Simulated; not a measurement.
# Preparing Na2WO4 (Fd-3m) as a host crystal, part 2 of 3

Aim: the runs on the perfect crystal Na2WO4 (Fd-3m) that a defect calculation needs first.

Plane-wave PAW DFT, LDA; relaxation of the host's cell and atoms (the session's first sound run).

So far: Set-up; Host cell relaxation; Primitive cell on a dense mesh.

## Step 4: Self-consistent run

This step: plane-wave PAW DFT, LDA; single point of the defect-free supercell, a test of its k-points.

System of this step: Na2WO4 (Fd-3m). The cell holds 56 atoms: 16 Na, 8 W and 32 O. Cell: a = 8.932 Å, b = 8.932 Å, c = 8.932 Å, α = 90.0°, β = 90.0°, γ = 90.0°.

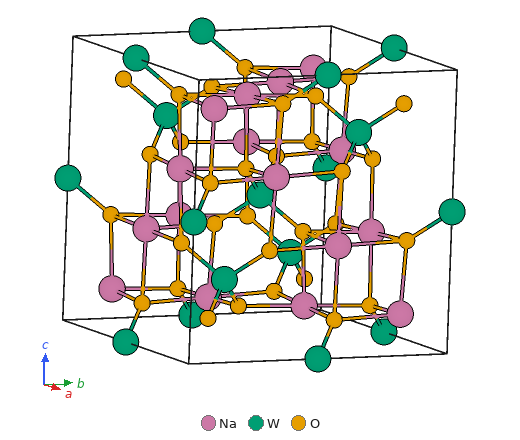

The cell of this step (sodium pink, tungsten teal, oxygen orange). Some periodic images of atoms are drawn too.

File pristine.sampling/input.yaml:

```yaml
crystal:
  lattice:
    - [8.9320185461, 0.0, 0.0]
    - [0.0, 8.9320185461, 0.0]
    - [0.0, 0.0, 8.9320185461]
  atoms:
    - { symbol: Na, position: [0.125, 0.375, 0.375] }
    - { symbol: Na, position: [0.125, 0.875, 0.875] }
    - { symbol: Na, position: [0.625, 0.375, 0.875] }
    - { symbol: Na, position: [0.625, 0.875, 0.375] }
    - { symbol: Na, position: [0.375, 0.125, 0.375] }
    - { symbol: Na, position: [0.375, 0.625, 0.875] }
    - { symbol: Na, position: [0.875, 0.125, 0.875] }
    - { symbol: Na, position: [0.875, 0.625, 0.375] }
    - { symbol: Na, position: [0.375, 0.375, 0.125] }
    - { symbol: Na, position: [0.375, 0.875, 0.625] }
    - { symbol: Na, position: [0.875, 0.375, 0.625] }
    - { symbol: Na, position: [0.875, 0.875, 0.125] }
    - { symbol: Na, position: [0.125, 0.125, 0.125] }
    - { symbol: Na, position: [0.125, 0.625, 0.625] }
    - { symbol: Na, position: [0.625, 0.125, 0.625] }
    - { symbol: Na, position: [0.625, 0.625, 0.125] }
    - { symbol: W, position: [0.25, 0.25, 0.75] }
    - { symbol: W, position: [0.25, 0.75, 0.25] }
    - { symbol: W, position: [0.75, 0.25, 0.25] }
    - { symbol: W, position: [0.75, 0.75, 0.75] }
    - { symbol: W, position: [0.0, 0.0, 0.5] }
    - { symbol: W, position: [0.0, 0.5, 0.0] }
    - { symbol: W, position: [0.5, 0.0, 0.0] }
    - { symbol: W, position: [0.5, 0.5, 0.5] }
    - { symbol: O, position: [0.3649192076, 0.1350807924, 0.6350807924] }
    - { symbol: O, position: [0.3649192076, 0.6350807924, 0.1350807924] }
    - { symbol: O, position: [0.8649192076, 0.1350807924, 0.1350807924] }
    - { symbol: O, position: [0.8649192076, 0.6350807924, 0.6350807924] }
    - { symbol: O, position: [0.1350807924, 0.3649192076, 0.6350807924] }
    - { symbol: O, position: [0.1350807924, 0.8649192076, 0.1350807924] }
    - { symbol: O, position: [0.6350807924, 0.3649192076, 0.1350807924] }
    - { symbol: O, position: [0.6350807924, 0.8649192076, 0.6350807924] }
    - { symbol: O, position: [0.1350807924, 0.1350807924, 0.8649192076] }
    - { symbol: O, position: [0.1350807924, 0.6350807924, 0.3649192076] }
    - { symbol: O, position: [0.6350807924, 0.1350807924, 0.3649192076] }
    - { symbol: O, position: [0.6350807924, 0.6350807924, 0.8649192076] }
    - { symbol: O, position: [0.3649192076, 0.3649192076, 0.8649192076] }
    - { symbol: O, position: [0.3649192076, 0.8649192076, 0.3649192076] }
    - { symbol: O, position: [0.8649192076, 0.3649192076, 0.3649192076] }
    - { symbol: O, position: [0.8649192076, 0.8649192076, 0.8649192076] }
    - { symbol: O, position: [0.3850807924, 0.1149192076, 0.1149192076] }
    - { symbol: O, position: [0.3850807924, 0.6149192076, 0.6149192076] }
    - { symbol: O, position: [0.8850807924, 0.1149192076, 0.6149192076] }
    - { symbol: O, position: [0.8850807924, 0.6149192076, 0.1149192076] }
    - { symbol: O, position: [0.1149192076, 0.3850807924, 0.1149192076] }
    - { symbol: O, position: [0.1149192076, 0.8850807924, 0.6149192076] }
    - { symbol: O, position: [0.6149192076, 0.3850807924, 0.6149192076] }
    - { symbol: O, position: [0.6149192076, 0.8850807924, 0.1149192076] }
    - { symbol: O, position: [0.1149192076, 0.1149192076, 0.3850807924] }
    - { symbol: O, position: [0.1149192076, 0.6149192076, 0.8850807924] }
    - { symbol: O, position: [0.6149192076, 0.1149192076, 0.8850807924] }
    - { symbol: O, position: [0.6149192076, 0.6149192076, 0.3850807924] }
    - { symbol: O, position: [0.3850807924, 0.3850807924, 0.3850807924] }
    - { symbol: O, position: [0.3850807924, 0.8850807924, 0.8850807924] }
    - { symbol: O, position: [0.8850807924, 0.3850807924, 0.8850807924] }
    - { symbol: O, position: [0.8850807924, 0.8850807924, 0.3850807924] }
basis:
  ecutwfc: 420
  xc_grid: 2
hamiltonian:
  xc: lda
kpoints:
  mp_grid: { grid: [1, 1, 1] }
scf:
  occupations: { method: fermi_dirac, width: 0.01 }
  max_iter: 80
```

Command:

```sh
dft run input.yaml --threads 4 --pin off --max-ram 7536MiB --backend cpu --events-out ev --progress --plain --runs-dir out
```

Numbers of over 12 decimals in the logs are rounded to 6 here.

Output:

```text
[...]
Crystal: 56 atoms, lattice volume = 712.605 Å³
Basis set: ecut = 420 eV, 13949 PW (Γ), exchange–correlation on 120×120×120 points (8 copies of the dense FFT grid, shifted against one another)
Bands: 280, of which v1, the nominal top of the filled ones, is band 224 counted from 1 (223 counted from 0)
Symmetry: 192 space group operations
[...]
k-points: 1
[...]
SCF iter   1: F=—  HF=-122313.397767 eV  |F-HF|=—  |Δ(HF+E_count)|=         —  Δρ=1.87e-2  dr2=2.56e0  ethr=1.77e-3  ⟨swp⟩=6.0  Hψ=1045  notcnv=0  defer=24
[...]
SCF iter   7: F=-122312.797898 eV  HF=-122312.797898 eV  |F-HF|=3.90e-8  |Δ(HF+E_count)|=   1.92e-6  Δρ=4.56e-6  dr2=1.16e-7  ethr=1.59e-10  ⟨swp⟩=3.0  Hψ=489  notcnv=0
SCF 1 converged in 7 iterations: F = -122312.797898 eV  dr2 = 1.16e-7
[...]
SCF converged after 7 iterations
Free energy (F): -122312.797898 eV
[...]
Internal energy: -122312.797898 eV  (E = F + TS)
E sigma→0 (E₀):  -122312.797898 eV
Fermi energy:    7.242171 eV
[...]
```

It took 2.4 s on 4 threads of Intel Xeon Platinum 8488C (Sapphire Rapids), shared host; peak memory 0.87 GiB.

This step gave:

- energy over dense mesh: 0.003435 eV/atom

## Step 5: Defect free supercell relaxed from its symmetric sites

This cell, the one that will hold the defects, is built from the relaxed host. Its coarser k-points can move the atoms a little, so it is relaxed from the symmetric sites, as the reference for the test of stability.

This step: plane-wave PAW DFT, LDA; relaxation of the defect-free supercell from its symmetric sites.

pristine.symmetric/input.yaml, as its differences from pristine.sampling/input.yaml of step 4:

```diff
@@ -72 +72,12 @@
   max_iter: 80
+output:
+  forces: true
+relax:
+  f_tol: 0.01
+  max_steps: 60
+  escape_saddle: false
+checkpoint:
+  write: "../pristine.symmetric.run"
+  compress: false
+  write_wavefunctions: false
+  write_every: 100000
```

Output:

```text
[...]
Crystal: 56 atoms, lattice volume = 712.605 Å³
Basis set: ecut = 420 eV, 13949 PW (Γ), exchange–correlation on 120×120×120 points (8 copies of the dense FFT grid, shifted against one another)
Bands: 280, of which v1, the nominal top of the filled ones, is band 224 counted from 1 (223 counted from 0)
Symmetry: 192 space group operations
[...]
k-points: 1
[...]
SCF iter   1: F=—  HF=-122313.397766 eV  |F-HF|=—  |Δ(HF+E_count)|=         —  Δρ=1.87e-2  dr2=2.56e0  ethr=1.77e-3  ⟨swp⟩=6.0  Hψ=1045  notcnv=0  defer=24
[...]
SCF iter   7: F=-122312.797898 eV  HF=-122312.797898 eV  |F-HF|=3.11e-8  |Δ(HF+E_count)|=   1.89e-6  Δρ=4.36e-6  dr2=1.06e-7  ethr=5.58e-10  ⟨swp⟩=4.0  Hψ=752  notcnv=0
SCF 1 converged in 7 iterations: F = -122312.797898 eV  dr2 = 1.06e-7
[...]
relax step   1: F+E_penalty+E_count = -122312.79789785 eV  Δ(F+E_penalty+E_count) = +0.000e0 eV  max|allowed force component| = 8.830e-3 eV/Å  Δτ_max = 0.0000 Å  (7 SCF iters, dr2 threshold 2.50e-6 eV, accepted)
[...]
SCF iter   2: F=-122312.797898 eV  HF=-122312.797898 eV  |F-HF|=4.69e-9  |Δ(HF+E_count)|=   5.79e-9  Δρ=2.04e-6  dr2=3.24e-8  ethr=2.23e-11  ⟨swp⟩=2.0  Hψ=938  notcnv=0
SCF 2 converged in 2 iterations: F = -122312.797898 eV  dr2 = 3.24e-8
relax step   2: F+E_penalty+E_count = -122312.79789788 eV  Δ(F+E_penalty+E_count) = -3.136e-8 eV  max|allowed force component| = 8.841e-3 eV/Å  Δτ_max = 0.0000 Å  (2 SCF iters, accepted)
SCF converged after 2 iterations
Free energy (F): -122312.797898 eV
[...]
Internal energy: -122312.797898 eV  (E = F + TS)
E sigma→0 (E₀):  -122312.797898 eV
Fermi energy:    7.242148 eV
[...]
--- Forces (eV/Å), atoms counted from 1 ---
  atom   1  Na     0.00000000    -0.00000000     0.00000000
  atom   2  Na     0.00000000    -0.00000000     0.00000000
  atom   3  Na     0.00000000    -0.00000000     0.00000000
  atom   4  Na     0.00000000    -0.00000000     0.00000000
  atom   5  Na    -0.00000000     0.00000000    -0.00000000
  atom   6  Na     0.00000000    -0.00000000    -0.00000000
  atom   7  Na    -0.00000000     0.00000000    -0.00000000
  atom   8  Na     0.00000000     0.00000000    -0.00000000
  atom   9  Na    -0.00000000     0.00000000     0.00000000
  atom  10  Na    -0.00000000    -0.00000000     0.00000000
  atom  11  Na    -0.00000000     0.00000000     0.00000000
  atom  12  Na     0.00000000    -0.00000000     0.00000000
  atom  13  Na     0.00000000     0.00000000    -0.00000000
  atom  14  Na    -0.00000000    -0.00000000    -0.00000000
  atom  15  Na    -0.00000000    -0.00000000     0.00000000
  atom  16  Na    -0.00000000    -0.00000000     0.00000000
  atom  17  W      0.00000000     0.00000000     0.00000000
  atom  18  W      0.00000000     0.00000000     0.00000000
  atom  19  W      0.00000000    -0.00000000    -0.00000000
  atom  20  W     -0.00000000    -0.00000000    -0.00000000
  atom  21  W      0.00000000     0.00000000    -0.00000000
  atom  22  W     -0.00000000     0.00000000    -0.00000000
  atom  23  W     -0.00000000    -0.00000000    -0.00000000
  atom  24  W     -0.00000000    -0.00000000    -0.00000000
  atom  25  O     -0.00884072     0.00884072     0.00884072
  atom  26  O     -0.00884072     0.00884072     0.00884072
  atom  27  O     -0.00884072     0.00884072     0.00884072
  atom  28  O     -0.00884072     0.00884072     0.00884072
  atom  29  O      0.00884072    -0.00884072     0.00884072
  atom  30  O      0.00884072    -0.00884072     0.00884072
  atom  31  O      0.00884072    -0.00884072     0.00884072
  atom  32  O      0.00884072    -0.00884072     0.00884072
  atom  33  O      0.00884072     0.00884072    -0.00884072
  atom  34  O      0.00884072     0.00884072    -0.00884072
  atom  35  O      0.00884072     0.00884072    -0.00884072
  atom  36  O      0.00884072     0.00884072    -0.00884072
  atom  37  O     -0.00884072    -0.00884072    -0.00884072
  atom  38  O     -0.00884072    -0.00884072    -0.00884072
  atom  39  O     -0.00884072    -0.00884072    -0.00884072
  atom  40  O     -0.00884072    -0.00884072    -0.00884072
[...]
atom  45  O     -0.00884072     0.00884072    -0.00884072
  atom  46  O     -0.00884072     0.00884072    -0.00884072
  atom  47  O     -0.00884072     0.00884072    -0.00884072
  atom  48  O     -0.00884072     0.00884072    -0.00884072
  atom  49  O     -0.00884072    -0.00884072     0.00884072
  atom  50  O     -0.00884072    -0.00884072     0.00884072
  atom  51  O     -0.00884072    -0.00884072     0.00884072
  atom  52  O     -0.00884072    -0.00884072     0.00884072
  atom  53  O      0.00884072     0.00884072     0.00884072
  atom  54  O      0.00884072     0.00884072     0.00884072
  atom  55  O      0.00884072     0.00884072     0.00884072
  atom  56  O      0.00884072     0.00884072     0.00884072
  max |Σ_I F_I| component: 7.98e-17 eV/Å
--- Relaxed structure (2 steps of the walk, 2 accepted, 0 SCFs on fresh bases) ---
  F+E_penalty+E_count = -122312.79789788 eV   max|allowed force component| = 8.841e-3 eV/Å
  atoms:
    - { symbol: Na, position: [0.125000, 0.375000, 0.375000] }
    - { symbol: Na, position: [0.125000, 0.875000, 0.875000] }
    - { symbol: Na, position: [0.625000, 0.375000, 0.875000] }
    - { symbol: Na, position: [0.625000, 0.875000, 0.375000] }
    - { symbol: Na, position: [0.375000, 0.125000, 0.375000] }
    - { symbol: Na, position: [0.375000, 0.625000, 0.875000] }
    - { symbol: Na, position: [0.875000, 0.125000, 0.875000] }
    - { symbol: Na, position: [0.875000, 0.625000, 0.375000] }
    - { symbol: Na, position: [0.375000, 0.375000, 0.125000] }
    - { symbol: Na, position: [0.375000, 0.875000, 0.625000] }
    - { symbol: Na, position: [0.875000, 0.375000, 0.625000] }
    - { symbol: Na, position: [0.875000, 0.875000, 0.125000] }
    - { symbol: Na, position: [0.125000, 0.125000, 0.125000] }
    - { symbol: Na, position: [0.125000, 0.625000, 0.625000] }
    - { symbol: Na, position: [0.625000, 0.125000, 0.625000] }
    - { symbol: Na, position: [0.625000, 0.625000, 0.125000] }
    - { symbol: W, position: [0.250000, 0.250000, 0.750000] }
    - { symbol: W, position: [0.250000, 0.750000, 0.250000] }
    - { symbol: W, position: [0.750000, 0.250000, 0.250000] }
    - { symbol: W, position: [0.750000, 0.750000, 0.750000] }
    - { symbol: W, position: [0.0, 0.0, 0.500000] }
    - { symbol: W, position: [0.0, 0.500000, 0.0] }
    - { symbol: W, position: [0.500000, 0.0, 0.0] }
    - { symbol: W, position: [0.500000, 0.500000, 0.500000] }
    - { symbol: O, position: [0.364919, 0.135081, 0.635081] }
    - { symbol: O, position: [0.364919, 0.635081, 0.135081] }
    - { symbol: O, position: [0.864919, 0.135081, 0.135081] }
    - { symbol: O, position: [0.864919, 0.635081, 0.635081] }
    - { symbol: O, position: [0.135081, 0.364919, 0.635081] }
    - { symbol: O, position: [0.135081, 0.864919, 0.135081] }
    - { symbol: O, position: [0.635081, 0.364919, 0.135081] }
    - { symbol: O, position: [0.635081, 0.864919, 0.635081] }
    - { symbol: O, position: [0.135081, 0.135081, 0.864919] }
    - { symbol: O, position: [0.135081, 0.635081, 0.364919] }
    - { symbol: O, position: [0.635081, 0.135081, 0.364919] }
    - { symbol: O, position: [0.635081, 0.635081, 0.864919] }
    - { symbol: O, position: [0.364919, 0.364919, 0.864919] }
    - { symbol: O, position: [0.364919, 0.864919, 0.364919] }
    - { symbol: O, position: [0.864919, 0.364919, 0.364919] }
    - { symbol: O, position: [0.864919, 0.864919, 0.864919] }
    - { symbol: O, position: [0.385081, 0.114919, 0.114919] }
    - { symbol: O, position: [0.385081, 0.614919, 0.614919] }
    - { symbol: O, position: [0.885081, 0.114919, 0.614919] }
    - { symbol: O, position: [0.885081, 0.614919, 0.114919] }
    - { symbol: O, position: [0.114919, 0.385081, 0.114919] }
    - { symbol: O, position: [0.114919, 0.885081, 0.614919] }
    - { symbol: O, position: [0.614919, 0.385081, 0.614919] }
    - { symbol: O, position: [0.614919, 0.885081, 0.114919] }
    - { symbol: O, position: [0.114919, 0.114919, 0.385081] }
    - { symbol: O, position: [0.114919, 0.614919, 0.885081] }
    - { symbol: O, position: [0.614919, 0.114919, 0.885081] }
    - { symbol: O, position: [0.614919, 0.614919, 0.385081] }
    - { symbol: O, position: [0.385081, 0.385081, 0.385081] }
    - { symbol: O, position: [0.385081, 0.885081, 0.885081] }
    - { symbol: O, position: [0.885081, 0.385081, 0.885081] }
    - { symbol: O, position: [0.885081, 0.885081, 0.385081] }
```

Run time: 3.6 s. Hardware: 4 threads; peak memory 0.9 GiB.

No atom moved by 0.005 Å in the relaxation.

(Part 2 of 3 ends here.)

[Logs are printed without paths, hosts, clocks, repeated set-up lines and the standing remarks that a program may print on its own settings, such as how far it seeks lower states.]

[Hosts, paths, dates, database ids (printed as entryN), source tags and the programs' standing remarks are cut or masked in the printed files.]

[Runs of the host that timed out are not shown.]

[For some hosts the program warned that the k-mesh of the response run may be too coarse for force constants and the static dielectric constant; such warnings are not always shown.]
